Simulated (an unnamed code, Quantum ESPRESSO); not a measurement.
## CdTe: heat capacity C_V against temperature, fitted and tested on a withheld row

The database entry behind the starting cell differs from later determinations by our own check (an axis about 1.1 % short against later determinations), so it need not match the best structure at ambient conditions.

System: CdTe, 1 Cd and 1 Te in the cell, space group F-43m. Cell as run: a = 4.537, b = 4.537, c = 4.537 Å, angles 60.0, 60.0, 60.0°, 2 atoms.

Method: DFT LDA, scalar-relativistic, plane waves, GBRV ultrasoft pseudopotentials (Quantum ESPRESSO 7.5). Settings shared by all rows: cutoff 40 Ry, 8×8×8 k-mesh, fixed occupations, 2×2×2 q-mesh, acoustic sum rule “simple”, DOS mesh 12×12×12. QE GBRV and the unnamed code, PseudoDojo differ by 3.3 cm⁻¹ in the root mean square and by 4.2 cm⁻¹ at most, 2.7 % of the highest mode compared (acoustic modes at Γ left out; ph.x's values are those before the sum rule); the two use different potentials, and the cell was not relaxed for the second set. These are harmonic frequencies at zero temperature: anharmonic shifts and linewidths and thermal expansion are left out. Spin-orbit coupling is left out, which can matter for the heavy elements here.

Harmonic thermodynamic functions per atom, summed over the density of states scaled to three modes an atom; melting is ignored.

Computed values, one withheld:

| temperature (K) | heat capacity C_V (J/mol-atom/K) |
| --- | --- |
| 0 | 0.00 |
| 50 | 12.71 |
| 100 | 20.02 |
| 200 | 23.51 |
| 300 | 24.29 |
| 400 | 24.57 |
| 500 | ? |
| 600 | 24.78 |
| 700 | 24.82 |
| 800 | 24.85 |
| 900 | 24.87 |
| 1000 | 24.88 |

Choose a law, fit it, and give the withheld heat capacity C_V (temperature = 500 K).

**Law.** At high temperature the harmonic heat capacity approaches 3R as C_V = 3R (1 − Θ²/20T² + b/T⁴), a parabola in 1/T², with Θ the second-moment Debye temperature. Only rows above 0.85 × 3R are used. In symbols, C_V = c0 + c1 w + c2 w², w = 10⁴/T², with heat capacity C_V in J/mol-atom/K.

**Fit.** Least squares on 8 rows gives c0 = 24.9427, c1 = -5.9979 and c2 = 1.0686.

| temperature (K) | w | computed | fit | computed − fit |
| --- | --- | --- | --- | --- |
| 200 | 0.25 | 23.51 | 23.510 | 0.000 |
| 300 | 0.11111 | 24.29 | 24.289 | 0.001 |
| 400 | 0.0625 | 24.57 | 24.572 | -0.002 |
| 600 | 0.027778 | 24.78 | 24.777 | 0.003 |
| 700 | 0.020408 | 24.82 | 24.821 | -0.001 |
| 800 | 0.015625 | 24.85 | 24.849 | 0.001 |
| 900 | 0.012346 | 24.87 | 24.869 | 0.001 |
| 1000 | 0.01 | 24.88 | 24.883 | -0.003 |

The intercept, 24.94, stands against 3R = 24.94 J/(mol K). From the linear term, Θ = √(−20 × 10⁴ c1 / c0) = 219 K.

**Prediction.** At temperature = 500 K, w = 0.04, so the law predicts 24.704 J/mol-atom/K. The computed value is 24.70 J/mol-atom/K, within one unit of its last digit of the prediction. The row lies between fitted rows, so this is an interpolation. The miss is of the size of the rounding of the printed values.

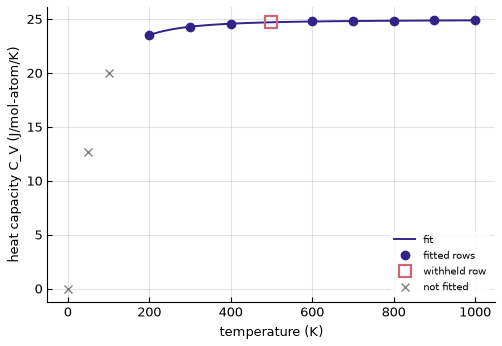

The rows, the fitted law and the withheld row.

Wall times in the study that this comes from, which may hold more runs than are used here (LDA, CdTe, 2 atoms, k-mesh 8×8×8, cutoff 40 Ry), on shared hosts:

| program | run | q-mesh | hardware | wall time |
| --- | --- | --- | --- | --- |
| Quantum ESPRESSO's pw.x | SCF | – | 4 MPI ranks of Arm Neoverse V2 | 6.2 s |
| Quantum ESPRESSO's ph.x | phonons by linear response | 2×2×2 | 4 MPI ranks of Arm Neoverse V2 | 5.3 min |
| Quantum ESPRESSO's matdyn.x | phonon density of states | 2×2×2 | 1 thread of Arm Neoverse V2 | 2.3 s |

Each time is that of one step. Some steps read the files of earlier runs, which need not all be listed here.

[Hosts, paths, dates, database ids (printed as entryN), source tags and the programs' standing remarks are cut or masked in the printed files.]
